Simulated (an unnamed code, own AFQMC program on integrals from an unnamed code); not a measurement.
# SiH3Cl (singlet): quantum Monte Carlo beside coupled cluster at distance Cl1–H2 along a hydrogen transfer = 1.393 Å, cc-pVTZ

Aim: compute SiH3Cl (singlet) with auxiliary-field quantum Monte Carlo on the same integrals as coupled cluster, and set the energies side by side.

The runs use the unnamed code, Gaussian basis, and an in-house AFQMC program on its integrals; all values are calculated; cc-pVTZ, frozen cores.

Plan: PBE (unrestricted); CCSD(T) on RHF; CCSDT(Q) on RHF; r2SCAN (unrestricted); CCSD(T) on RHF; CCSD(T) on RHF; PBE0 (unrestricted); B3LYP (unrestricted); wB97M-V (unrestricted); B2PLYP (unrestricted); Phaseless AFQMC, CISD trial on RHF; Phaseless AFQMC, single-determinant trial on RHF; UHF; CCSD(T) on UHF; CCSDT(Q) on UHF; Phaseless AFQMC, CISD trial on UHF; Phaseless AFQMC, single-determinant trial on UHF.

## Step 1: The system

The geometry derives from fragments relaxed apart (PBE0/def2-TZVP) and kept rigid, so it is no stationary point. A hydrogen atom is moved between rigid fragments.

5 atoms, charge 0, spin multiplicity 1.

Atoms are counted from 1 here; the program's logs count them from 0.

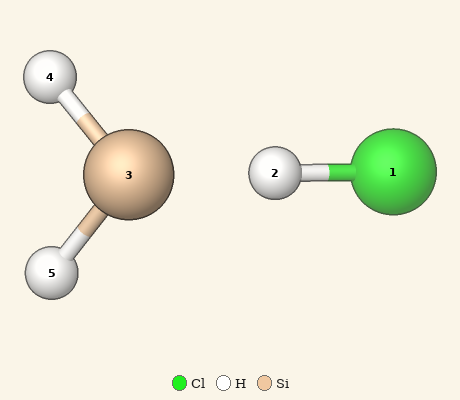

The geometry (chlorine green, hydrogen white, silicon light orange); atoms are numbered from 1 in the order of the file.

As a file:

```xyz
5
charge 0, multiplicity 1
Cl   -1.4501    0.0265    0.0000
H    -0.0571    0.0265    0.0000
Si    1.6689    0.0265    0.0000
H     2.2810   -0.8478    1.0900
H     2.2810   -0.8478   -1.0900
```

## Step 2: PBE (unrestricted)

Contents of in.yaml:

```yaml
crystal:
  periodic: [false, false, false]
  atoms:
    - {symbol: Cl, position_ang: [-1.450135, 0.026478, 0.000000]}
    - {symbol: H, position_ang: [-0.057135, 0.026478, 0.000000]}
    - {symbol: Si, position_ang: [1.668865, 0.026478, 0.000000]}
    - {symbol: H, position_ang: [2.281045, -0.847806, 1.090012]}
    - {symbol: H, position_ang: [2.281045, -0.847806, -1.090012]}
basis:
  gaussian: {orbitals: cc-pVTZ}
magnetization: {spin_polarized: true, initial_magnetization: 0}
hamiltonian: {xc: {name: PBE}}
output: {orbitals: {seedname: orbitals}}
```

Run with:

```
$ dft run in.yaml --threads 1 --pin off --events-out ev --progress --plain --max-ram 5120MiB --backend cpu
```

The program printed:

```text
Functional definition: PBE
  name "PBE"
  cite "Perdew, Burke & Ernzerhof, Phys. Rev. Lett. 77, 3865 (1996) doi:10.1103/PhysRevLett.77.3865"
  parent pbe
  parameter kappa = 0.804
  parameter beta = 0.06672455060314922
  exchange = pbe_x(kappa = kappa, mu = beta*pi^2/3)
  correlation = pbe_c(beta = beta)
728 factors; their error is unknown
mean field evaluation 1: about -20436.9146 eV, gradient 1.3e1 eV
mean field evaluation 2: about -20433.8745 eV, gradient 2.3e1 eV
mean field evaluation 4: about -20438.2311 eV, gradient 2.0e0 eV
mean field evaluation 8: about -20438.2666 eV, gradient 7.2e-2 eV
mean field evaluation 16: about -20438.2340 eV, gradient 4.6e-5 eV
mean field -20438.23403853 eV, -751.0912473834 hartree, gradient 5.0e-6 eV, S^2 0.000000; 1 other end points of the search recorded, 0 dependent functions left out
reference -20438.23407064 eV, -751.0912485634 hartree; 17, 17 occupied and 93, 93 virtual orbitals, 728 factors
Total energy: -20438.23407064 eV, -751.0912485634 hartree
```

Run time: 3.9 s. Hardware: 1 thread of AMD EPYC 7R13 (Zen 3), shared host; peak memory 1.9 GiB.

From the report: ⟨S²⟩ of the determinant 0.000 (pure singlet: 0.00).

## Step 3: CCSD(T) on RHF

in.yaml, as its differences from that of step 2:

```diff
@@ -10,4 +10,3 @@
   gaussian: {orbitals: cc-pVTZ}
-magnetization: {spin_polarized: true, initial_magnetization: 0}
-hamiltonian: {xc: {name: PBE}}
-output: {orbitals: {seedname: orbitals}}
+magnetization: {spin_polarized: false}
+correlation: {method: ccsd_t, electrons: outside_noble_gas, hamiltonian_folder: ham}
```

Run with:

```
$ dft run in.yaml --threads 1 --pin off --events-out ev --progress --plain --max-ram 15360MiB --backend cuda --devices 0, --max-vram 18GiB
```

The program printed, shortened:

```text
Functional definition: HF
  name "HF"
  cite "Fock, Z. Phys. 61, 126 (1930) doi:10.1007/BF01340294"
  parent pbe
[...]
633 factors; integrals over basis functions are off by at most 1.3e-3 eV
[...]
mean field -20411.29970170 eV, -750.1014287617 hartree, gradient 3.5e-6 eV, S^2 0.000000; 0 other end points of the search recorded, 0 dependent functions left out; unrestricted orbitals would lower it
10 core orbitals not correlated: weight in the atoms' cores, before any rotation towards them, 1.000 or more for the frozen orbitals, at most 0.000 for the correlated occupied ones
reference -20411.29970170 eV, -750.1014287617 hartree; 7, 7 occupied and 93, 93 virtual orbitals, 633 factors
second order -9.00796389 eV of doubles, -0.00000000 eV of singles
cycle   1  -9.78916724 eV  change   -7.8e-1 eV  update   7.6e-2
[...]
cycle  12  -10.15254207 eV  change   -2.2e-6 eV  update   9.4e-6
perturbative correction -0.41273261 eV, -0.0151676437 hartree
Total energy: -20421.86497639 eV, -750.4896954450 hartree
```

Run time: 6.5 s. Hardware: 1 × NVIDIA H100 80GB HBM3 with 1 thread of AMD EPYC 7R13 (Zen 3), shared host; peak host memory 1.9 GiB.

From the report: correlation -10.5653 eV; T1 0.012; largest double amplitude 0.12.

This run also writes the integrals to the folder ham.

## Step 4: CCSDT(Q) on RHF

in.yaml, as its differences from that of step 3:

```diff
@@ -11,2 +11,2 @@
 magnetization: {spin_polarized: false}
-correlation: {method: ccsd_t, electrons: outside_noble_gas, hamiltonian_folder: ham}
+correlation: {method: ccsdt_q, electrons: outside_noble_gas}
```

Launched as before.

The program printed, shortened:

```text
Functional definition: HF
  name "HF"
  cite "Fock, Z. Phys. 61, 126 (1930) doi:10.1007/BF01340294"
  parent pbe
[...]
1349 factors; integrals over basis functions are off by at most 1.8e-7 eV
[...]
mean field -20411.29972261 eV, -750.1014295299 hartree, gradient 3.6e-6 eV, S^2 0.000000; 0 other end points of the search recorded, 0 dependent functions left out; unrestricted orbitals would lower it
10 core orbitals not correlated: weight in the atoms' cores, before any rotation towards them, 1.000 or more for the frozen orbitals, at most 0.000 for the correlated occupied ones
reference -20411.29972261 eV, -750.1014295299 hartree; 7, 7 occupied and 93, 93 virtual orbitals, 1349 factors
second order -9.00800039 eV of doubles, -0.00000000 eV of singles
cycle   1  -9.78914307 eV  change   -7.8e-1 eV  update   9.3e-2
[...]
cycle  18  -10.60666029 eV  change    1.1e-6 eV  update   1.5e-6
perturbative correction -0.02406179 eV, -0.0008842545 hartree
Total energy: -20421.93044469 eV, -750.4921013607 hartree
```

Run time: 17 s. Hardware: 1 × NVIDIA H100 80GB HBM3 with 1 thread of AMD EPYC 7R13 (Zen 3), shared host; peak host memory 1.9 GiB.

From the report: correlation -10.6307 eV; T1 0.014; largest double amplitude 0.15.

## Step 5: r2SCAN (unrestricted)

in.yaml, as its differences from that of step 4:

```diff
@@ -10,3 +10,3 @@
   gaussian: {orbitals: cc-pVTZ}
-magnetization: {spin_polarized: false}
-correlation: {method: ccsdt_q, electrons: outside_noble_gas}
+magnetization: {spin_polarized: true, initial_magnetization: 0}
+hamiltonian: {xc: {name: r2SCAN}}
```

Run with:

```
$ dft run in.yaml --threads 1 --pin off --events-out ev --progress --plain --max-ram 5120MiB --backend cpu
```

The program printed:

```text
Functional definition: r2SCAN
  name "r2SCAN"
  cite "Furness, Kaplan, Ning, Perdew & Sun, J. Phys. Chem. Lett. 11, 8208 (2020) doi:10.1021/acs.jpclett.0c02405"
  cite "Furness, Kaplan, Ning, Perdew & Sun, J. Phys. Chem. Lett. 11, 9248 (2020) doi:10.1021/acs.jpclett.0c03077"
  parent r2scan
  parameter k0 = 0.174
  parameter k1 = 0.065
  parameter a1 = 4.9479
  exchange = r2scan_x(k0 = k0, k1 = k1, a1 = a1)
  correlation = r2scan_c
728 factors; their error is unknown
mean field evaluation 1: about -20444.8261 eV, gradient 1.1e1 eV
mean field evaluation 2: about -20442.7551 eV, gradient 2.0e1 eV
mean field evaluation 4: about -20445.8208 eV, gradient 1.4e0 eV
mean field evaluation 8: about -20445.8013 eV, gradient 4.9e-2 eV
mean field evaluation 16: about -20445.8061 eV, gradient 3.2e-1 eV
mean field evaluation 32: about -20444.8004 eV, gradient 4.7e0 eV
mean field -20445.80809824 eV, -751.3695889438 hartree, gradient 4.7e-6 eV, S^2 0.149080; 3 other end points of the search recorded, 0 dependent functions left out
reference -20445.80810943 eV, -751.3695893551 hartree; 17, 17 occupied and 93, 93 virtual orbitals, 728 factors
Total energy: -20445.80810943 eV, -751.3695893551 hartree
```

Run time: 20 s. Hardware: 1 thread of AMD EPYC 7R13 (Zen 3), shared host; peak memory 1.9 GiB.

From the report: ⟨S²⟩ of the determinant 0.149 (pure singlet: 0.00).

## Step 6: CCSD(T) on RHF

in.yaml, as its differences from that of step 5:

```diff
@@ -9,4 +9,4 @@
 basis:
-  gaussian: {orbitals: cc-pVTZ}
-magnetization: {spin_polarized: true, initial_magnetization: 0}
-hamiltonian: {xc: {name: r2SCAN}}
+  gaussian: {orbitals: def2-TZVPP}
+magnetization: {spin_polarized: false}
+correlation: {method: ccsd_t, electrons: outside_noble_gas}
```

Run with:

```
$ dft run in.yaml --threads 1 --pin off --events-out ev --progress --plain --max-ram 15360MiB --backend cuda --devices 0, --max-vram 18GiB
```

The program printed, shortened:

```text
Functional definition: HF
  name "HF"
  cite "Fock, Z. Phys. 61, 126 (1930) doi:10.1007/BF01340294"
  parent pbe
[...]
720 factors; integrals over basis functions are off by at most 1.3e-3 eV
[...]
mean field -20410.97726264 eV, -750.0895793446 hartree, gradient 2.0e-6 eV, S^2 0.000000; 0 other end points of the search recorded, 0 dependent functions left out; unrestricted orbitals would lower it
10 core orbitals not correlated: weight in the atoms' cores, before any rotation towards them, 1.000 or more for the frozen orbitals, at most 0.000 for the correlated occupied ones
reference -20410.97726264 eV, -750.0895793446 hartree; 7, 7 occupied and 109, 109 virtual orbitals, 720 factors
second order -9.05078397 eV of doubles, -0.00000000 eV of singles
cycle   1  -9.83689187 eV  change   -7.9e-1 eV  update   7.7e-2
[...]
cycle  12  -10.20902291 eV  change   -3.1e-6 eV  update   9.7e-6
perturbative correction -0.42281372 eV, -0.0155381176 hartree
Total energy: -20421.60909926 eV, -750.4802921340 hartree
```

Run time: 5.5 s. Hardware: 1 × NVIDIA H100 80GB HBM3 with 1 thread of AMD EPYC 7R13 (Zen 3), shared host; peak host memory 1.9 GiB.

From the report: correlation -10.6318 eV; T1 0.012; largest double amplitude 0.11.

## Step 7: CCSD(T) on RHF

in.yaml, as its differences from that of step 6:

```diff
@@ -9,3 +9,3 @@
 basis:
-  gaussian: {orbitals: def2-TZVPP}
+  gaussian: {orbitals: "def2-QZVPP.json"}
 magnetization: {spin_polarized: false}
```

Same command.

The program printed, shortened:

```text
Functional definition: HF
  name "HF"
  cite "Fock, Z. Phys. 61, 126 (1930) doi:10.1007/BF01340294"
  parent pbe
[...]
1343 factors; integrals over basis functions are off by at most 1.1e-3 eV
[...]
mean field -20411.56669012 eV, -750.1112404049 hartree, gradient 2.0e-6 eV, S^2 0.000000; 0 other end points of the search recorded, 0 dependent functions left out; unrestricted orbitals would lower it
10 core orbitals not correlated: weight in the atoms' cores, before any rotation towards them, 1.000 or more for the frozen orbitals, at most 0.000 for the correlated occupied ones
reference -20411.56669012 eV, -750.1112404049 hartree; 7, 7 occupied and 213, 213 virtual orbitals, 1343 factors
second order -9.83178024 eV of doubles, -0.00000000 eV of singles
cycle   1  -10.50577779 eV  change   -6.7e-1 eV  update   7.6e-2
[...]
cycle  13  -10.87988154 eV  change   -9.1e-6 eV  update   4.1e-6
perturbative correction -0.49253911 eV, -0.0181004783 hartree
Total energy: -20422.93911077 eV, -750.5291691553 hartree
```

Run time: 6.5 s. Hardware: 1 × NVIDIA H100 80GB HBM3 with 1 thread of AMD EPYC 7R13 (Zen 3), shared host; peak host memory 1.9 GiB.

From the report: correlation -11.3724 eV; T1 0.013; largest double amplitude 0.11.

## Step 8: PBE0 (unrestricted)

in.yaml, as its differences from that of step 7:

```diff
@@ -9,4 +9,5 @@
 basis:
-  gaussian: {orbitals: "def2-QZVPP.json"}
-magnetization: {spin_polarized: false}
-correlation: {method: ccsd_t, electrons: outside_noble_gas}
+  gaussian: {orbitals: cc-pVTZ}
+magnetization: {spin_polarized: true, initial_magnetization: 0}
+hamiltonian: {xc: {name: PBE0}}
+output: {orbitals: {seedname: orbitals}}
```

Run with:

```
$ dft run in.yaml --threads 1 --pin off --events-out ev --progress --plain --max-ram 5120MiB --backend cpu
```

The program printed:

```text
Functional definition: PBE0
  name "PBE0"
  cite "Adamo & Barone, J. Chem. Phys. 110, 6158 (1999) doi:10.1063/1.478522"
  cite "Perdew, Burke & Ernzerhof, Phys. Rev. Lett. 77, 3865 (1996) doi:10.1103/PhysRevLett.77.3865"
  parent pbe
  parameter a = 0.25
  parameter kappa = 0.804
  parameter beta = 0.06672455060314922
  exchange = (1 - a)*pbe_x(kappa = kappa, mu = beta*pi^2/3) + a*exact_x
  correlation = pbe_c(beta = beta)
763 factors; their error is unknown
mean field evaluation 1: about -20438.9470 eV, gradient 1.1e1 eV
mean field evaluation 2: about -20438.4002 eV, gradient 1.5e1 eV
mean field evaluation 4: about -20439.7878 eV, gradient 5.7e-1 eV
mean field evaluation 8: about -20439.8980 eV, gradient 2.0e-1 eV
mean field evaluation 16: about -20439.8980 eV, gradient 4.7e-5 eV
mean field evaluation 32: about -20439.7349 eV, gradient 2.1e0 eV
mean field -20439.89899853 eV, -751.1524335350 hartree, gradient 7.5e-6 eV, S^2 0.056239; 3 other end points of the search recorded, 0 dependent functions left out
reference -20439.89902300 eV, -751.1524344342 hartree; 17, 17 occupied and 93, 93 virtual orbitals, 763 factors
Total energy: -20439.89902300 eV, -751.1524344342 hartree
```

It took 14 s on 1 thread of AMD EPYC 7R13 (Zen 3), shared host; peak memory 1.9 GiB.

From the report: ⟨S²⟩ of the determinant 0.056 (pure singlet: 0.00).

## Step 9: B3LYP (unrestricted)

in.yaml, as its differences from that of step 8:

```diff
@@ -11,3 +11,2 @@
 magnetization: {spin_polarized: true, initial_magnetization: 0}
-hamiltonian: {xc: {name: PBE0}}
-output: {orbitals: {seedname: orbitals}}
+hamiltonian: {xc: {name: B3LYP}}
```

The command is unchanged.

The program printed, shortened:

```text
Functional definition: B3LYP
  name "B3LYP"
  cite "Stephens, Devlin, Chabalowski & Frisch, J. Phys. Chem. 98, 11623 (1994) doi:10.1021/j100096a001"
  cite "Becke, Phys. Rev. A 38, 3098 (1988) doi:10.1103/PhysRevA.38.3098"
  cite "Lee, Yang & Parr, Phys. Rev. B 37, 785 (1988) doi:10.1103/PhysRevB.37.785"
  cite "Vosko, Wilk & Nusair, Can. J. Phys. 58, 1200 (1980) doi:10.1139/p80-159"
[...]
752 factors; their error is unknown
[...]
mean field -20448.68825577 eV, -751.4754327809 hartree, gradient 1.0e-5 eV, S^2 0.000000; 1 other end points of the search recorded, 0 dependent functions left out
reference -20448.68847657 eV, -751.4754408952 hartree; 17, 17 occupied and 93, 93 virtual orbitals, 752 factors
Total energy: -20448.68847657 eV, -751.4754408952 hartree
```

It took 9.5 s on 1 thread of AMD EPYC 7R13 (Zen 3), shared host; peak memory 1.9 GiB.

From the report: ⟨S²⟩ of the determinant 0.000 (pure singlet: 0.00).

## Step 10: wB97M-V (unrestricted)

in.yaml, as its differences from that of step 9:

```diff
@@ -11,2 +11,3 @@
 magnetization: {spin_polarized: true, initial_magnetization: 0}
-hamiltonian: {xc: {name: B3LYP}}
+hamiltonian: {xc: {name: wB97M-V}}
+output: {orbitals: {seedname: orbitals}}
```

The command is unchanged.

The program printed, shortened:

```text
Functional definition: wB97M-V
  name "wB97M-V"
  cite "Mardirossian & Head-Gordon, J. Chem. Phys. 144, 214110 (2016) doi:10.1063/1.4952647"
  cite "Becke, J. Chem. Phys. 107, 8554 (1997) doi:10.1063/1.475007"
  cite "Vydrov & Van Voorhis, J. Chem. Phys. 133, 244103 (2010) doi:10.1063/1.3521275"
  # Of w^i u^j: cxij and so on, Table III.
[...]
  gx(w, u) = 1 - cx + cx01*u + cx10*w
  gss(w, u) = css00 + css04*u^4 + css10*w + css20*w^2 + css43*w^4*u^3
  gos(w, u) = cos00 + cos10*w + (cos20 + cos21*u)*w^2 + (cos60 + cos61*u)*w^6
[...]
      + integral(e_c_pw_mod_opposite_spin*gos(b97_w_opposite, b97_u_opposite)) + vv10(b, c)
740 factors; their error is unknown
157 factors; integrals over basis functions are off by at most 6.5e-5 eV
[...]
mean field -20445.88957324 eV, -751.3725830948 hartree, gradient 7.3e-6 eV, S^2 0.000000; 1 other end points of the search recorded, 0 dependent functions left out
reference -20445.88961245 eV, -751.3725845359 hartree; 17, 17 occupied and 93, 93 virtual orbitals, 740 factors
Total energy: -20445.88961245 eV, -751.3725845359 hartree
```

Run time: 30 s. Hardware: 1 thread of AMD EPYC 7R13 (Zen 3), shared host; peak memory 1.9 GiB.

From the report: ⟨S²⟩ of the determinant 0.000 (pure singlet: 0.00).

## Step 11: B2PLYP (unrestricted)

in.yaml, as its differences from that of step 10:

```diff
@@ -11,3 +11,3 @@
 magnetization: {spin_polarized: true, initial_magnetization: 0}
-hamiltonian: {xc: {name: wB97M-V}}
-output: {orbitals: {seedname: orbitals}}
+hamiltonian: {xc: {name: B2PLYP}}
+correlation: {electrons: outside_noble_gas}
```

Launched as before.

The program printed, shortened:

```text
Functional definition: B2PLYP
  name "B2PLYP"
  cite "Grimme, J. Chem. Phys. 124, 034108 (2006) doi:10.1063/1.2148954"
  cite "Becke, Phys. Rev. A 38, 3098 (1988) doi:10.1103/PhysRevA.38.3098"
  cite "Lee, Yang & Parr, Phys. Rev. B 37, 785 (1988) doi:10.1103/PhysRevB.37.785"
[...]
633 factors; integrals over basis functions are off by at most 1.3e-3 eV
[...]
mean field -20437.54667008 eV, -751.0659870586 hartree, gradient 2.6e-6 eV, S^2 0.237111; 3 other end points of the search recorded, 0 dependent functions left out
10 core orbitals not correlated: weight in the atoms' cores, before any rotation towards them, 1.000 or more for the frozen orbitals, at most 0.000 for the correlated occupied ones
reference -20437.54681130 eV, -751.0659922483 hartree; 7, 7 occupied and 93, 93 virtual orbitals, 633 factors
second order -10.79906882 eV of doubles, -0.00000000 eV of singles
Total energy: -20440.46255988 eV, -751.1731440323 hartree
```

Wall time 12 s (1 thread of AMD EPYC 7R13 (Zen 3), shared host); peak memory 1.9 GiB.

From the report: ⟨S²⟩ of the determinant 0.237 (pure singlet: 0.00).

## Step 12: Phaseless AFQMC, CISD trial on RHF

It reads the integrals that the CCSD(T) run on this determinant wrote.

Run with:

```
$ afqmc ham --method phaseless --trial cisd --walkers 2100 --populations 20 --least-time 60 --time-step 0.005 --steps-per-block 50 --equilibration-blocks 28 --max-blocks 4000 --target-error 0.00022 --factor-cut 1e-05 --seed 434 --release-times 0.24,0.51,0.99,1.62,2.4 --release-step 0.03 --release-every 3 --taylor-order 6
```

The program printed:

```text
orbitals 100  electrons 7 7  factors 621 of 633
reference energy -750.10142876 Eh
CCSD correlation -0.37309936 Eh in 14 cycles, weight of the determinant in the CISD state 0.8320
energy of the start -750.474525 Eh
 block  time / (1/Eh)  mean weight  energy / Eh
     1     0.250  0.9993  -750.466851
     2     0.500  1.0001  -750.471097
     3     0.750  0.9996  -750.476117
     4     1.000  0.9996  -750.479655
     5     1.250  1.0001  -750.482502
     6     1.500  0.9997  -750.484767
     7     1.750  0.9996  -750.487460
     8     2.000  0.9998  -750.488170
     9     2.250  0.9997  -750.488616
    10     2.500  1.0002  -750.488454
    13     3.250  1.0004  -750.488541
    16     4.000  0.9999  -750.489671
    19     4.750  0.9999  -750.489712
    22     5.500  1.0001  -750.491078
    25     6.250  0.9995  -750.490161
    28     7.000  1.0004  -750.491127
    31     7.750  1.0001  -750.491699
    34     8.500  1.0001  -750.490828
    37     9.250  0.9994  -750.489390
    40    10.000  1.0002  -750.491369
    43    10.750  0.9998  -750.488874
    46    11.500  1.0003  -750.491153
    49    12.250  1.0000  -750.490813
    52    13.000  1.0001  -750.492127
    55    13.750  0.9997  -750.492832
    58    14.500  0.9998  -750.494180
    61    15.250  1.0002  -750.492030
    64    16.000  0.9988  -750.490103
    67    16.750  1.0003  -750.489766
    70    17.500  0.9994  -750.492930
    73    18.250  0.9994  -750.492519
    76    19.000  1.0000  -750.492765
    79    19.750  0.9994  -750.491107
    82    20.500  1.0001  -750.493253
    85    21.250  0.9998  -750.494161
    88    22.000  1.0006  -750.491206
    91    22.750  0.9999  -750.492221
    94    23.500  1.0002  -750.489725
    97    24.250  0.9998  -750.491895
   100    25.000  0.9996  -750.490684
   103    25.750  1.0001  -750.492341
   106    26.500  1.0003  -750.490647
   109    27.250  1.0005  -750.488652
   112    28.000  0.9999  -750.492081
   115    28.750  0.9999  -750.492499
   118    29.500  1.0005  -750.490957
   121    30.250  1.0006  -750.490887
   124    31.000  0.9997  -750.491537
   127    31.750  0.9999  -750.492937
   130    32.500  1.0001  -750.492468
   133    33.250  0.9999  -750.494315
   136    34.000  1.0007  -750.491215
error from the spread of 20 populations
released: time / (1/Eh)  energy / Eh  error  mean overlap
  0.24  -750.491858  0.000208  0.9957
  0.51  -750.491926  0.000228  0.9921
  0.99  -750.492158  0.000187  0.9847
  1.62  -750.492387  0.000241  0.9735
  2.40  -750.492206  0.000255  0.9706
energy -750.491628 +/- 0.000219 Eh
```

Hardware: 1 × NVIDIA H100 80GB HBM3 with 2 threads of AMD EPYC 7R13 (Zen 3), shared host.

Energy -20421.9176 ± 0.0059 eV. Caveats: constraint bias not in the error.

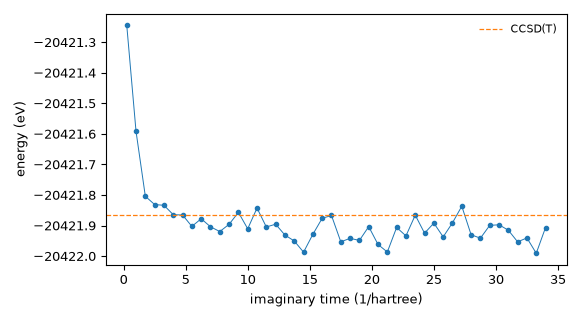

Block energies along the walk.

(Continued in part 2 of 2.)
